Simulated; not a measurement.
**A convergence test on CaS (Oldhamite): wavefunction cutoff**

How far can the wavefunction cutoff be lowered for the gap of CaS (Oldhamite)?

Program: an electronic-structure code. Level of theory: DFT, PBE, plane waves, PAW; PAW set soft_1. Results are calculated unless marked as measured.

The database entry behind the starting cell differs from later determinations by our own check (0.1 to 0.3 % short, probably kX units), so it need not match the best structure at ambient conditions.

## Step 1: The starting structure

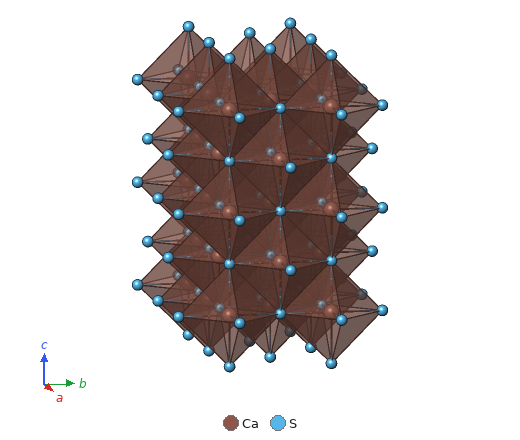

The starting structure, seen slightly off an axis (calcium brown, sulfur blue). 2×1×2 cells are drawn. This picture shows the conventional cell, with its axes. Some periodic images of atoms are drawn too.

The cell and positions come from the Crystallography Open Database and are kept as given unless a step says otherwise.

## Step 2: Wavefunction cutoff: 190 eV

Input file input.yaml:

```yaml
crystal:
  lattice:
    - [0.0, 2.843, 2.843]
    - [2.843, 0.0, 2.843]
    - [2.843, 2.843, 0.0]
  atoms:
    - { symbol: Ca, position: [0.0, 0.0, 0.0] }
    - { symbol: S, position: [0.5, 0.5, 0.5] }
kpoints:
  mp_grid: { grid: [8, 8, 8] }
  band_path:
    path:
      - [0.0, 0.0, 0.0]
      - [0.5, 0.0, 0.5]
      - [0.625, 0.25, 0.625]
      - [0.375, 0.375, 0.75]
      - [0.5, 0.5, 0.5]
      - [0.5, 0.25, 0.75]
    npoints: 1
hamiltonian:
  xc: pbe
  pseudopotentials: { kind: paw, paw: { folder: soft_1 } }
scf:
  occupations: { method: fermi_dirac, width: 0.02 }
  n_extra_bands: 4
  max_iter: 80
output:
  eigenvalues: true
basis:
  ecutwfc: 190.0
```

The run is started by

```
> dft run input.yaml --threads 24 --pin off --max-ram 82944MiB --backend cuda --events-out ev --progress --plain --runs-dir out --devices 1 --max-vram 78GiB
```

Numbers of over 12 decimals in the logs are rounded to 6 here.

Log:

```text
Warning: basis.ecutwfc = 190 eV is below the records' recommended 420 eV, and the density's cutoff is lower with it unless basis.ecutrho_ratio is high enough to keep the records' density cutoff: compare with a run at a higher cutoff
scf.n_extra_bands = 4 over 8 filled bands (N_el = 16.0): the run solves 12 bands
GPUs: using 1 of 1 available (devices: 1).
Engine: dft, aarch64-unknown-linux-gnu
Pseudopotentials: kind: paw
Pseudopotential: Ca, paw, valence charge 10, recommended cutoff 420 eV (normal), soft_1/Ca.paw
Pseudopotential: S, paw, valence charge 6, recommended cutoff 420 eV (normal), soft_1/S.paw
Functional definition: PBE
  parameter kappa = 0.804
  parameter beta = 0.066725
  exchange = pbe_x(kappa = kappa, mu = beta*pi^2/3)
  correlation = pbe_c(beta = beta)
device memory: the entry about to start is reckoned to put 0.6 GiB on a device that reports 178.2 GiB free (of which the cap on the GPU budget leaves the run 78.0 GiB)
GPU FFT provider: cuFFT
GPU libraries: cuBLAS 13.8.1, cuFFT 12.4.0, cuSOLVER 12.3.2
GPU matrix products: emulated (plane waves: as basis.precision tells), large ones in fixed point in workspaces of 1.00 GiB
Crystal: 2 atoms, lattice volume = 45.958 Å³
Basis set: ecut = 190 eV, 283 PW (Γ)
Bands: 12, of which v1, the nominal top of the filled ones, is band 8 counted from 1 (7 counted from 0)
Symmetry: 48 space group operations
Space group: Fm-3m (ITA 225), of the structure as read, at distance tolerance 3.6e-5 Å
k-points: 29 of 512
Non-local potential: Ca, projectors of the file, l = 0: 3, l = 1: 2, l = 2: 2
Non-local potential: S, projectors of the file, l = 0: 2, l = 1: 2, l = 2: 1
PAW form: soft (Blöchl's): semilocal exchange-correlation on the pseudo side does not see the compensation charge
PAW one-centre angular grid: Ca, 110 points (default); XC on 64 Gauss nodes
PAW one-centre angular grid: S, 110 points (default); XC on 64 Gauss nodes
Initial density: superposition of atomic densities (chi_scale 0.1, normalization cell, long waves kept (reshape's long-wave potential 0.00 eV rms))
Initial wavefunctions: pseudopotential atomic-orbital guess
GPU buffer pool allocated for 8000 grid points (all kernels)
GPU transforms: local potential and band sums: pruned to the plane-wave sphere, on 18×18×20
Functional: x = pbe(κ = 0.804, μ = 0.219515), c = pbe(β = 0.066725)
SCF iter   1: F=—  HF=-2721.599394 eV  |F-HF|=—  |Δ(HF+E_count)|=         —  Δρ=3.63e-2  dr2=5.12e-1  ethr=3.10e-3  ⟨swp⟩=7.1  Hψ=2483  notcnv=0
preconditioner: auto → none  [insulator: Δε(μ)=2.070 eV  Ē_g=9.117 eV  σ=0.020 eV  W_gap=1.00  n_scr=14 (ndim 8)  ℏωp=15.5 eV  f_vac=0.000  D(μ)=0.00/eV (n_scr^D=0)  ε∞_Penn≈3.9]
SCF iter   2: F=—  HF=-2721.483761 eV  |F-HF|=—  |Δ(HF+E_count)|=   1.16e-1  Δρ=1.75e-2  dr2=9.24e-2  ethr=3.10e-3  ⟨swp⟩=2.4  Hψ=731  notcnv=0
SCF iter   3: F=—  HF=-2721.488189 eV  |F-HF|=—  |Δ(HF+E_count)|=   4.43e-3  Δρ=6.76e-3  dr2=1.37e-2  ethr=5.77e-4  ⟨swp⟩=2.0  Hψ=529  notcnv=0
SCF iter   4: F=—  HF=-2721.488226 eV  |F-HF|=—  |Δ(HF+E_count)|=   3.72e-5  Δρ=8.01e-4  dr2=2.72e-4  ethr=8.56e-5  ⟨swp⟩=2.2  Hψ=552  notcnv=0
SCF iter   5: F=—  HF=-2721.488344 eV  |F-HF|=—  |Δ(HF+E_count)|=   1.18e-4  Δρ=1.25e-4  dr2=4.84e-6  ethr=1.70e-6  ⟨swp⟩=2.0  Hψ=442  notcnv=0
SCF iter   6: F=—  HF=-2721.488332 eV  |F-HF|=—  |Δ(HF+E_count)|=   1.23e-5  Δρ=1.16e-5  dr2=7.11e-8  ethr=6.25e-10  ⟨swp⟩=3.0  Hψ=1510  notcnv=0
SCF iter   7: F=-2721.488332 eV  HF=-2721.488332 eV  |F-HF|=1.84e-10  |Δ(HF+E_count)|=   1.13e-8  Δρ=1.30e-6  dr2=1.10e-9  ethr=4.44e-10  ⟨swp⟩=1.0  Hψ=1033  notcnv=0
SCF 1 converged in 7 iterations: F = -2721.488332 eV  dr2 = 1.10e-9
[...]
device memory: the entry about to start is reckoned to put 1.2 GiB on a device that reports 178.2 GiB free (of which the cap on the GPU budget leaves the run 78.0 GiB)
NSCF: frozen V_eff on 6 k-points
SCF converged after 7 iterations
Free energy (F): -2721.488332 eV
Harris-Foulkes:  -2721.488332 eV  (|F-HF|=1.84e-10)
Internal energy: -2721.488332 eV  (E = F + TS)
E sigma→0 (E₀):  -2721.488332 eV
Fermi energy:    7.337012 eV
--- Per-component energies (eV) ---
  E_band       = -135.749146
  E_kinetic    = 362.297556
  E_local      = -821.649227  (includes V_loc(G=0)·N_el)
  E_nonlocal   = 120.182717
  E_hartree    = 263.885333
  E_xc         = -218.889427
  E_vxc        = -244.268682  (∫ρ·V_xc dr)
  E_paw        = -1472.181175  (= ΣΔE_a)
  E_vpaw       = -80.082437  (= ΣTr[D̂ρ^β])
  E_aug_tail   = -0.000017  (compensation charges beyond the density's cutoff)
  E_ewald      = -955.134092
  E_smearing   = -0.000000  (= −TS)
  E_closure    = 0.000000  (closes the sum)
  Σ components = -2721.488332   (vs F -2721.488332, Δ=0.00e0)
--- Band table (eV; the first three rows and the last of 29) ---
  k-point 0: bands = [... 4 lower, -5.1086, 6.0645, 6.0645, 6.0645, 10.3296, 10.6390, 10.6390, 10.6390]
  k-point 1: bands = [... 4 lower, -4.9776, 5.4210, 5.8536, 5.8536, 10.4675, 10.9115, 10.9115, 11.1702]
  k-point 2: bands = [... 4 lower, -4.7055, 4.2574, 5.4203, 5.4203, 10.5537, 11.4344, 11.4344, 12.5315]
  k-point 28: bands = [... 4 lower, -4.2806, 4.2867, 4.2867, 4.5285, 11.3248, 11.3248, 12.5358, 13.2719]
```

It took 1.6 s on 1 × NVIDIA GB200 (shared by 2 runs) with 24 threads of Arm Neoverse V2, shared host; peak memory 0.98 GiB; 1.6 s of CPU time.

This step gave:

```yaml
gap: 2.545 eV
valence_top_at: Γ
conduction_bottom_at: X
least_direct_gap: 3.327 eV
```

The gap is indirect, with the least direct gap 0.78 eV higher.

## Step 3: Wavefunction cutoff: 290 eV

Changes to input.yaml since step 2:

```diff
@@ -23,3 +23,3 @@
 scf:
-  occupations: { method: fermi_dirac, width: 0.02 }
+  occupations: { method: fixed }
   n_extra_bands: 4
@@ -29,2 +29,2 @@
 basis:
-  ecutwfc: 190.0
+  ecutwfc: 290.0
```

Log:

```text
[...]
GPUs: using 1 of 1 available (devices: 1).
[...]
GPU FFT provider: cuFFT
GPU libraries: cuBLAS 13.8.1, cuFFT 12.4.0, cuSOLVER 12.3.2
[...]
Crystal: 2 atoms, lattice volume = 45.958 Å³
Basis set: ecut = 290 eV, 531 PW (Γ)
Bands: 12, of which v1, the nominal top of the filled ones, is band 8 counted from 1 (7 counted from 0)
[... 1 set-up line as in the run before ...]
[...]
Fermi energy:    6.032544 eV
[...]
--- Band table (eV; the first three rows and the last of 29) ---
  k-point 0: bands = [... 4 lower, -5.2986, 6.0325, 6.0325, 6.0325, 10.2021, 10.2021, 10.2021, 10.2266]
  k-point 1: bands = [... 4 lower, -5.1899, 5.3718, 5.8067, 5.8067, 10.2018, 10.4318, 10.4318, 10.9937]
  k-point 2: bands = [... 4 lower, -4.9123, 4.2047, 5.3621, 5.3621, 10.3339, 11.0212, 11.0212, 12.2352]
  k-point 28: bands = [... 4 lower, -4.5487, 4.2448, 4.2448, 4.4784, 10.8713, 10.8713, 12.0554, 12.4933]
[key lines of the parts left out:]
SCF converged after 7 iterations
Free energy (F): -2723.228705 eV
```

Wall time 1.6 s (1 × NVIDIA GB200 (shared by 2 runs) with 24 threads); peak memory 0.93 GiB; 1.6 s of CPU time.

This step gave:

| Quantity | Value |
| --- | --- |
| gap | 2.356 eV |
| valence top at | Γ |
| conduction bottom at | X |
| least direct gap | 3.166 eV |

The gap is 2.356 eV, −0.189 eV from the run before at this level.

## Step 4: Wavefunction cutoff: 420 eV (the default)

input.yaml, the sections that differ from step 3:

```yaml
kpoints:
  mp_grid: { grid: [8, 8, 8] }
  band_path:
    path:
      - [[0.0, 0.0, 0.0], [0.5, 0.0, 0.5], [0.625, 0.25, 0.625]]
      - [[0.375, 0.375, 0.75], [0.0, 0.0, 0.0], [0.5, 0.5, 0.5], [0.5, 0.25, 0.75], [0.5, 0.0, 0.5]]
    npoints: 10
scf:
  occupations: { method: fermi_dirac, width: 0.02 }
  n_extra_bands: 4
# crystal, hamiltonian, output: as in step 3
# basis: removed
```

Log:

```text
[...]
GPUs: using 1 of 1 available (devices: 1).
[...]
GPU FFT provider: cuFFT
GPU libraries: cuBLAS 13.8.1, cuFFT 12.4.0, cuSOLVER 12.3.2
[...]
Crystal: 2 atoms, lattice volume = 45.958 Å³
Basis set: ecut = 420 eV, 893 PW (Γ)
Bands: 12, of which v1, the nominal top of the filled ones, is band 8 counted from 1 (7 counted from 0)
[... 1 set-up line as in the run before ...]
[...]
Fermi energy:    7.208311 eV
[...]
--- Band table (eV; the first three rows and the last of 29) ---
  k-point 0: bands = [... 4 lower, -5.3026, 6.0332, 6.0332, 6.0332, 10.1955, 10.1955, 10.1955, 10.2166]
  k-point 1: bands = [... 4 lower, -5.1942, 5.3718, 5.8068, 5.8068, 10.1946, 10.4246, 10.4246, 10.9847]
  k-point 2: bands = [... 4 lower, -4.9190, 4.2043, 5.3615, 5.3615, 10.3215, 11.0058, 11.0058, 12.2170]
  k-point 28: bands = [... 4 lower, -4.5579, 4.2447, 4.2447, 4.4779, 10.8617, 10.8617, 12.0386, 12.4722]
[key lines of the parts left out:]
SCF converged after 7 iterations
Free energy (F): -2723.262623 eV
```

It took 2.2 s on 1 × NVIDIA GB200 (shared by 2 runs) with 24 threads; peak memory 0.97 GiB.

This step gave:

| Quantity | Value |
| --- | --- |
| gap | 2.350 eV |
| valence top at | Γ |
| conduction bottom at | X |
| least direct gap | 3.160 eV |

The gap is 2.350 eV, −0.006 eV from the run before at this level.

## Step 5: Wavefunction cutoff: 630 eV

input.yaml, the sections that differ from step 4:

```yaml
kpoints:
  mp_grid: { grid: [8, 8, 8] }
  band_path:
    path:
      - [0.0, 0.0, 0.0]
      - [0.5, 0.0, 0.5]
      - [0.625, 0.25, 0.625]
      - [0.375, 0.375, 0.75]
      - [0.5, 0.5, 0.5]
      - [0.5, 0.25, 0.75]
    npoints: 1
scf:
  occupations: { method: fixed }
  n_extra_bands: 4
  max_iter: 80
basis:
  ecutwfc: 630.0
# crystal, hamiltonian, output: as in step 4
```

Log:

```text
[...]
GPUs: using 1 of 1 available (devices: 1).
[...]
GPU FFT provider: cuFFT
GPU libraries: cuBLAS 13.8.1, cuFFT 12.4.0, cuSOLVER 12.3.2
[...]
Crystal: 2 atoms, lattice volume = 45.958 Å³
Basis set: ecut = 630 eV, 1639 PW (Γ)
Bands: 12, of which v1, the nominal top of the filled ones, is band 8 counted from 1 (7 counted from 0)
[... 1 set-up line as in the run before ...]
[...]
Fermi energy:    6.033119 eV
[...]
--- Band table (eV; the first three rows and the last of 29) ---
  k-point 0: bands = [... 4 lower, -5.3027, 6.0331, 6.0331, 6.0331, 10.1953, 10.1953, 10.1953, 10.2165]
  k-point 1: bands = [... 4 lower, -5.1943, 5.3717, 5.8068, 5.8068, 10.1944, 10.4244, 10.4244, 10.9847]
  k-point 2: bands = [... 4 lower, -4.9192, 4.2043, 5.3614, 5.3614, 10.3213, 11.0056, 11.0056, 12.2166]
  k-point 28: bands = [... 4 lower, -4.5580, 4.2447, 4.2447, 4.4779, 10.8615, 10.8615, 12.0381, 12.4719]
[key lines of the parts left out:]
SCF converged after 7 iterations
Free energy (F): -2723.263001 eV
```

Run time: 1.6 s. Hardware: 1 × NVIDIA GB200 (shared by 2 runs) with 24 threads; peak memory 0.98 GiB.

This step gave:

```yaml
gap: 2.350 eV
valence_top_at: Γ
conduction_bottom_at: X
least_direct_gap: 3.160 eV
```

The gap is 2.350 eV, as in the run before at this level.

## Step 6: The series

Differences are against the last row; a negative gap means that bands overlap, and a run with a band path holds that path's time. Times are wall times on 1 × NVIDIA GB200 (shared by 2 runs) with 24 threads of Arm Neoverse V2, shared host, good to a factor of about two.

```
wavefunction cutoff  gap (eV)  direct gap (eV)  gap error (eV)  energy error (meV/atom)  irreducible k   time
             190 eV     2.545            3.327          +0.195                   +887.3             29  1.6 s
             290 eV     2.356            3.166          +0.006                    +17.1             29  1.6 s
             420 eV     2.350            3.160         +0.0001                     +0.2             29  2.2 s
             630 eV     2.350            3.160          +0.000                     +0.0             29  1.6 s
```

## Step 7: Results

```json
{
 "190 eV": "2.545 eV",
 "290 eV": "2.356 eV",
 "420 eV": "2.350 eV",
 "630 eV": "2.350 eV"
}
```

In words: The gap holds to 0.02 eV from 290 eV on. At 190 eV the gap is off by +0.195 eV and the energy by +887 meV/atom.

[Paths, hosts, dates, memory and timing lines, banners, echoed tables and standing remarks are left out of the program output.]

[Logs are printed without paths, hosts, clocks, repeated set-up lines and the standing remarks that a program may print on its own settings, such as how far it seeks lower states.]

[Runs of the session that timed out or met a known fault of the program may be left out.]

[Cells called generated may have been cut or substituted from an entry of the Crystallography Open Database or the Materials Project.]

[Hosts, paths, dates, database ids (printed as entryN), source tags and the programs' standing remarks are cut or masked in the printed files.]
